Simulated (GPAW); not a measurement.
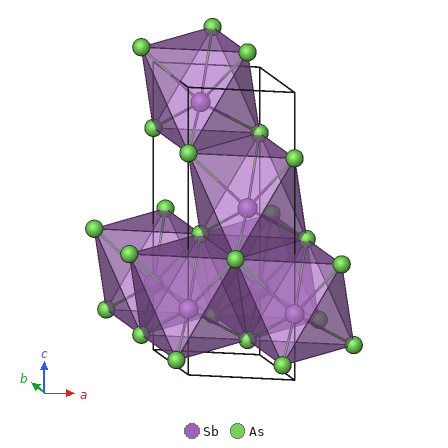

System: SbAs, space group R3m (No. 160). The picture shows the conventional cell.

Structure:
```xyz
2
Lattice="2.0327 1.1736 3.7166 -2.0327 1.1736 3.7166 0.0000 -2.3472 3.7166" Properties=species:S:1:pos:R:3 pbc="T T T"
Sb    0.0000    0.0000    8.5954
As    0.0000    0.0000    2.5544
```

How it was computed, with GPAW 26.7.0: PAW DFT in plane waves, on a grid or in atomic orbitals, no spin polarisation; energies at scaled volumes of the given cell, shape and fractions fixed, counted from the fit's minimum, third-order Birch-Murnaghan fit. Level: PBEsol.

```json
{"setting": "k mesh", "value": "8×8×8"}
{"setting": "occupations", "value": "Fermi–Dirac"}
{"setting": "smearing width", "value": "0.05 eV"}
{"setting": "potentials", "value": "PAW data sets made by gpaw setup for the functional"}
{"setting": "wave cutoff", "value": "600 eV"}
{"setting": "program settings", "value": "basis pw"}
```

What does the calculation give for the energy and pressure against volume? The volume takes the values 25.00, 25.53, 26.07, 26.60, 27.13, 27.66, 28.19 Å³/atom.

A third-order Birch–Murnaghan fit gives V0 = 25.82 Å³/atom, B0 = 66.4 GPa and B′ = 4.3. The energy is 5.60 meV/atom at volume 25.00 Å³/atom and 38.91 meV/atom at 28.19 Å³/atom; the lowest computed point is at volume 26.07 Å³/atom (0.50 meV/atom). The pressure falls from 2.25 GPa at volume 25.00 Å³/atom to −4.86 GPa at 28.19 Å³/atom, and changes sign near 25.81 Å³/atom.

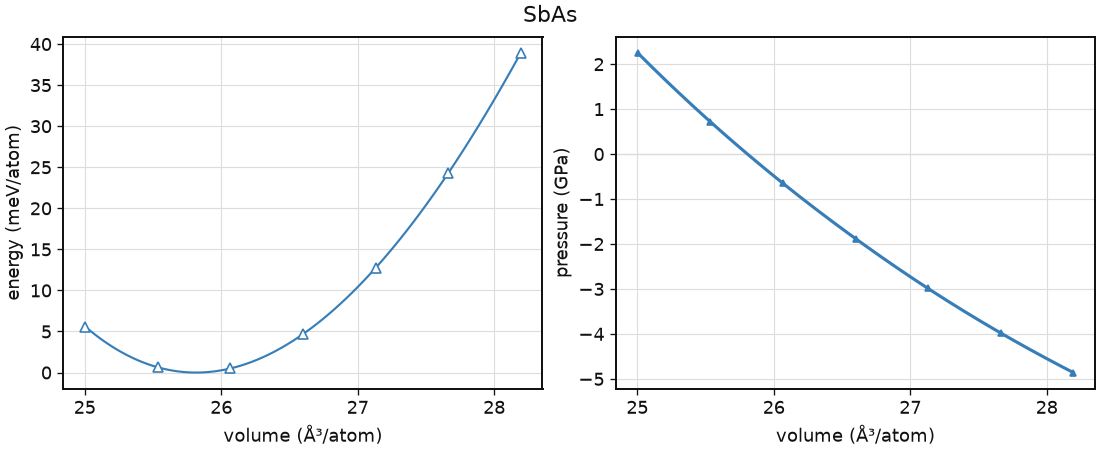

Caveats: shape and atomic fractions are frozen while scaling, which makes layered, chain and framework solids too stiff.

The PBEsol equation of state behind this (2 atoms in its input) needed 4.5 min (wall time) on one thread of Arm Neoverse V1. The host was shared with other jobs.
